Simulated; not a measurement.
# C: a line through a two-coordinate scan

How does the energy of C (Fmmm, No. 69; 4 atoms in the cell) vary with amplitude of mode 6 (640 cm⁻¹), at amplitude of mode 4 (487 cm⁻¹) = −0.068 Å?

Computed with an electronic-structure code (DFT LDA+D3(BJ), scalar-relativistic, plane waves, PAW, unless a step's input says otherwise).

6 further runs of the same task are left out: 6 set aside as unsound or not needed.

**1. The starting structure**

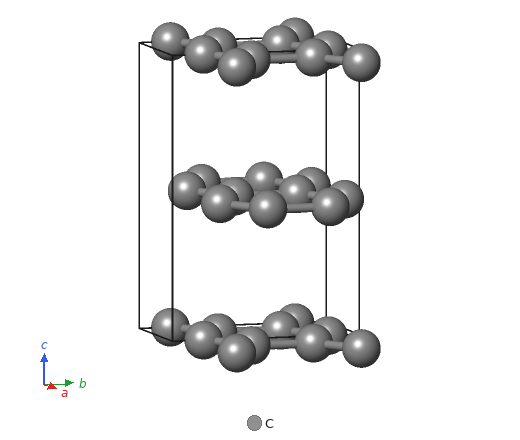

The starting structure, seen slightly off an axis (carbon grey). 2×1×1 cells are drawn. The cell drawn here is the conventional one.

Coordinates:

```
CELL_PARAMETERS angstrom
0.00000 2.11621 3.11537
1.22304 0.00000 3.11537
1.22304 2.11621 0.00000
ATOMIC_POSITIONS crystal
C 0.16674 0.83326 0.16674
C 0.83326 0.16674 0.83326
```

This cell was relaxed beforehand with the same method: volume 8.06 Å³/atom, gap on the mesh none (metal).

**2. The scan**

The energy is mapped over two normal modes frozen in (zone-centre modes of the cell shown, which folds in the wave vector (0, 0, 1/2) of the primitive cell).

- amplitude of mode 4 (487 cm⁻¹), largest displacement: 11 values from −0.085 to 0.085 Å
- amplitude of mode 6 (640 cm⁻¹), largest displacement: 11 values from −0.091 to 0.091 Å

Nothing else is relaxed (the cell and all other modes fixed). Energies count from the relaxed high-symmetry cell. Points are written as (first, second).

The modes come from a phonon run on the reference cell, made beforehand.

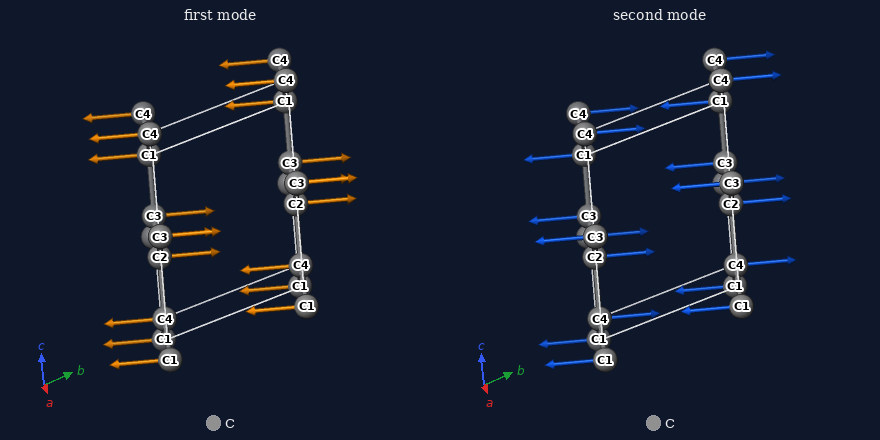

The reference structure; its two panels give the patterns of the first and the second mode as arrows.

Displacement patterns for an amplitude of 1 (Å):

```csv
atom,x1,y1,z1,x2,y2,z2
C1,0.004,-0.005,1.000,0.005,-0.001,1.000
C2,-0.004,0.005,-1.000,-0.005,0.001,-1.000
C3,-0.004,0.005,-1.000,0.005,-0.001,1.000
C4,0.004,-0.005,1.000,-0.005,0.001,-1.000
```

**3. Point (−0.068 Å, −0.091 Å)**

input.yaml reads:

```yaml
crystal:
  lattice:
    - [-1.2230445315, 2.1162144647, 0.0]
    - [-1.2230445315, 0.0, -3.1153734075]
    - [-3.6691335946, -2.1162144647, 0.0]
  atoms:
    - { symbol: C, position: [0.2376653667, 0.0510364047, 0.9039691878] }
    - { symbol: C, position: [0.7625681171, -0.0510364047, 0.4292863176] }
    - { symbol: C, position: [0.2480075683, 0.0073827793, 0.5815793847] }
    - { symbol: C, position: [0.7517589479, -0.0073827793, 0.0851651099] }
basis:
  ecutwfc: 520.0
kpoints:
  mp_grid: { grid: [18, 14, 12] }
hamiltonian:
  xc: lda
  pseudopotentials: { kind: paw, paw: { folder: soft_1 } }
  dispersion: d3bj
scf:
  occupations: { method: gaussian, width: 0.15 }
output:
  forces: true
  stress: true
  eigenvalues: true
```

Launch:

```bash
dft run input.yaml --threads 4 --pin off --max-ram 8192MiB --backend cpu --events-out ev --progress --plain --runs-dir out
```

Standard output, shortened:

```text
Warning: <dir> the record states the generating functional pbe (its physics header spells it `PBE`), which answers neither for hamiltonian.xc's functional nor for the lda family's — results may be inconsistent (PPs are generated against a specific XC)
Warning: the engine holds no damping parameters fitted to this dispersion correction and functional, so the run takes those fitted to pbe (hamiltonian.dispersion, under Limitations)
Warning: RAYON_NUM_THREADS=4 ignored (pool sized by the plan → 4); use --threads N
[...]
Pseudopotentials: kind: paw
Pseudopotential: C, paw, valence charge 4, recommended cutoff 420 eV (normal), <dir>
Functional definition: SPW92
[...]
Crystal: 4 atoms, lattice volume = 32.253 Å³
Basis set: ecut = 520 eV, 847 PW (Γ)
Bands: 12, of which v1, the nominal top of the filled ones, is band 8 counted from 1 (7 counted from 0)
Symmetry: 1 space group operations
Space group: P1 (ITA 1), of the structure as read, at distance tolerance 3.2e-5 Å
k-points: 1516 of 3024 (time reversal used)
[...]
SCF iter   1: F=—  HF=-974.551124 eV  |F-HF|=—  |Δ(HF+E_count)|=         —  Δρ=1.37e-1  dr2=5.09e0  ethr=3.10e-3  ⟨swp⟩=5.5  Hψ=101082  notcnv=0
[...]
SCF iter   7: F=-972.215299 eV  HF=-972.215299 eV  |F-HF|=1.68e-9  |Δ(HF+E_count)|=  7.05e-10  Δρ=3.12e-6  dr2=2.56e-9  ethr=2.50e-10  ⟨swp⟩=3.0  Hψ=70982  notcnv=0
[...]
SCF converged after 7 iterations
Free energy (F): -972.215299 eV
[...]
E sigma→0 (E₀):  -972.214845 eV
Entropy (-TS):   -0.000908 eV (-0.227 meV/atom)
Fermi energy:    7.847620 eV
[...]
--- Forces (eV/Å), atoms counted from 1 ---
  atom   1  C     -0.20279874    -0.14383499     2.33508561
  atom   2  C     -0.22773742    -0.14079143    -2.33130469
  atom   3  C      0.21214739     0.14603205     1.01472524
  atom   4  C      0.21837893     0.13858855    -1.01850038
[...]
--- Stress (GPa, compression-positive) ---
       -4.595117      -0.995321      -0.457984
       -0.995321      -4.023616      -0.131356
       -0.457984      -0.131356      -3.182132
  P = ⅓ Tr σ = -3.9336 GPa (-39.336 kbar)
--- Band table (eV; the first three rows and the last of 1516) ---
  k-point 0: bands = ["-11.8848", "-6.2140", "-5.3973", "1.6321", "1.7494", "4.2904", "5.0993", "5.6623", "8.9802", "12.8836", "15.5492", "16.1223"]
[...]
```

It took 21 s on 4 threads of Arm Neoverse V2, shared host; peak memory 1.2 GiB.

On the map this point reads 394 meV.

**4. Point (−0.068 Å, −0.073 Å)**

input.yaml reads:

```yaml
crystal:
  lattice:
    - [-1.2230445315, 2.1162144647, 0.0]
    - [-1.2230445315, 0.0, -3.1153734075]
    - [-3.6691335946, -2.1162144647, 0.0]
  atoms:
    - { symbol: C, position: [0.2390980732, 0.0451944863, 0.9054143306] }
    - { symbol: C, position: [0.7611354106, -0.0451944863, 0.4278411748] }
    - { symbol: C, position: [0.2494402748, 0.0015408609, 0.5830245275] }
    - { symbol: C, position: [0.7503262414, -0.0015408609, 0.0837199671] }
basis:
  ecutwfc: 520.0
kpoints:
  mp_grid: { grid: [18, 14, 12] }
hamiltonian:
  xc: lda
  pseudopotentials: { kind: paw, paw: { folder: soft_1 } }
  dispersion: d3bj
scf:
  occupations: { method: gaussian, width: 0.15 }
output:
  forces: true
  stress: true
  eigenvalues: true
```

Launch:

```bash
dft run input.yaml --threads 4 --pin off --max-ram 8192MiB --backend cpu --events-out ev --progress --plain --runs-dir out
```

Standard output, shortened:

```text
Warning: <dir> the record states the generating functional pbe (its physics header spells it `PBE`), which answers neither for hamiltonian.xc's functional nor for the lda family's — results may be inconsistent (PPs are generated against a specific XC)
Warning: the engine holds no damping parameters fitted to this dispersion correction and functional, so the run takes those fitted to pbe (hamiltonian.dispersion, under Limitations)
Warning: RAYON_NUM_THREADS=4 ignored (pool sized by the plan → 4); use --threads N
[...]
[... 3 set-up lines as earlier in the session ...]
[...]
Crystal: 4 atoms, lattice volume = 32.253 Å³
Basis set: ecut = 520 eV, 847 PW (Γ)
Bands: 12, of which v1, the nominal top of the filled ones, is band 8 counted from 1 (7 counted from 0)
[... 2 set-up lines as earlier in the session ...]
k-points: 1516 of 3024 (time reversal used)
[...]
SCF iter   1: F=—  HF=-974.693464 eV  |F-HF|=—  |Δ(HF+E_count)|=         —  Δρ=1.38e-1  dr2=5.15e0  ethr=3.10e-3  ⟨swp⟩=5.5  Hψ=101293  notcnv=0
[...]
SCF iter   7: F=-972.324090 eV  HF=-972.324090 eV  |F-HF|=8.30e-10  |Δ(HF+E_count)|=   1.87e-9  Δρ=2.86e-6  dr2=1.46e-9  ethr=2.13e-10  ⟨swp⟩=2.9  Hψ=70450  notcnv=0
[...]
SCF converged after 7 iterations
Free energy (F): -972.324090 eV
[...]
E sigma→0 (E₀):  -972.323646 eV
Entropy (-TS):   -0.000888 eV (-0.222 meV/atom)
Fermi energy:    7.842340 eV
[...]
--- Forces (eV/Å), atoms counted from 1 ---
  atom   1  C     -0.07856959    -0.07277909     1.99393987
  atom   2  C     -0.09906741    -0.06744538    -1.99618157
  atom   3  C      0.08831977     0.07395948     0.63910033
  atom   4  C      0.08931083     0.06626111    -0.63684965
[...]
--- Stress (GPa, compression-positive) ---
       -3.570141      -1.076762      -0.366303
       -1.076762      -2.839659      -0.095763
       -0.366303      -0.095763      -2.234868
  P = ⅓ Tr σ = -2.8816 GPa (-28.816 kbar)
--- Band table (eV; the first three rows and the last of 1516) ---
  k-point 0: bands = ["-11.9065", "-6.2523", "-5.4091", "1.5424", "1.7041", "4.3282", "4.9912", "5.6982", "9.0793", "12.7473", "15.5400", "16.1912"]
[...]
```

Run time: 20 s. Hardware: 4 threads of Arm Neoverse V2, shared host; peak memory 1.2 GiB.

On the map this point reads 285 meV.

**5. Changing settings: xc rpbe, scf.algorithm density_mixing**

input.yaml: that of step 4 with these lines changed.

```diff
@@ -15,3 +15,3 @@
 hamiltonian:
-  xc: lda
+  xc: rpbe
   pseudopotentials: { kind: paw, paw: { folder: soft_1 } }
@@ -20,5 +20,6 @@
   occupations: { method: gaussian, width: 0.15 }
+  algorithm: density_mixing
 output:
   forces: true
+  eigenvalues: true
   stress: true
-  eigenvalues: true
```

Launch:

```bash
dft run input.yaml --threads 4 --pin off --max-ram 8192MiB --backend cpu --events-out ev --progress --plain --runs-dir out
```

Standard output, shortened:

```text
Warning: RAYON_NUM_THREADS=4 ignored (pool sized by the plan → 4); use --threads N
[...]
[... 2 set-up lines as earlier in the session ...]
Functional definition: RPBE
[...]
Crystal: 4 atoms, lattice volume = 32.253 Å³
Basis set: ecut = 520 eV, 847 PW (Γ), exchange–correlation on 40×50×64 points (8 copies of the dense FFT grid, shifted against one another)
Bands: 12, of which v1, the nominal top of the filled ones, is band 8 counted from 1 (7 counted from 0)
[... 2 set-up lines as earlier in the session ...]
k-points: 1516 of 3024 (time reversal used)
[...]
SCF iter   1: F=—  HF=-1012.376958 eV  |F-HF|=—  |Δ(HF+E_count)|=         —  Δρ=1.35e-1  dr2=4.96e0  ethr=3.10e-3  ⟨swp⟩=5.7  Hψ=102371  notcnv=0
[...]
SCF iter   7: F=-1010.397352 eV  HF=-1010.397352 eV  |F-HF|=1.74e-9  |Δ(HF+E_count)|=   8.95e-7  Δρ=6.52e-6  dr2=1.11e-8  ethr=6.25e-10  ⟨swp⟩=7.2  Hψ=110308  notcnv=0
WARN: dispersion: an atom stands within reach of a switch of its C6 between two reference coordination numbers of its element: through that C6 alone, e_disp changes by 0.025 eV or more while the distances to its neighbours run over a stretch of 0.05 Å that contains this geometry (sites [...]
SCF converged after 7 iterations
Free energy (F): -1010.397352 eV
[...]
E sigma→0 (E₀):  -1010.396933 eV
Entropy (-TS):   -0.000837 eV (-0.209 meV/atom)
Fermi energy:    8.254008 eV
[...]
--- Forces (eV/Å), atoms counted from 1 ---
  atom   1  C     -0.08287555    -0.08021759     1.84789215
  atom   2  C     -0.10431483    -0.07479728    -1.85091846
  atom   3  C      0.09398757     0.08233423     0.58695821
  atom   4  C      0.09317897     0.07266750    -0.58397502
[...]
--- Stress (GPa, compression-positive) ---
       12.549216      -1.225907      -0.372310
       -1.225904      13.571976      -0.084688
       -0.372311      -0.084689       0.387155
  P = ⅓ Tr σ = 8.8361 GPa (88.361 kbar)
--- Band table (eV; the first three rows and the last of 1516) ---
  k-point 0: bands = ["-11.7862", "-6.1843", "-5.1374", "1.9239", "2.0689", "4.7282", "5.3889", "6.1131", "9.6088", "13.7134", "15.8462", "16.6551"]
[...]
```

Wall time 19 s (4 threads of Arm Neoverse V2, shared host); peak memory 1.2 GiB.

```csv
run,ending,energy change,pressure (GPa),gap (eV),force (eV/Å),cycles,time
step 4,converged,-,-2.9,0.00,2.00,7,20 s
variant,converged,not comparable,8.8,0.00,1.86,7,19 s
```

A change of functional puts the total energy on another scale; the pressure goes from -2.9 to 8.8 GPa and the largest force goes from 2.00 to 1.86 eV/Å. At this fixed cell a higher pressure means that this functional prefers a larger volume than the reference.

[end of part 1 of 2]
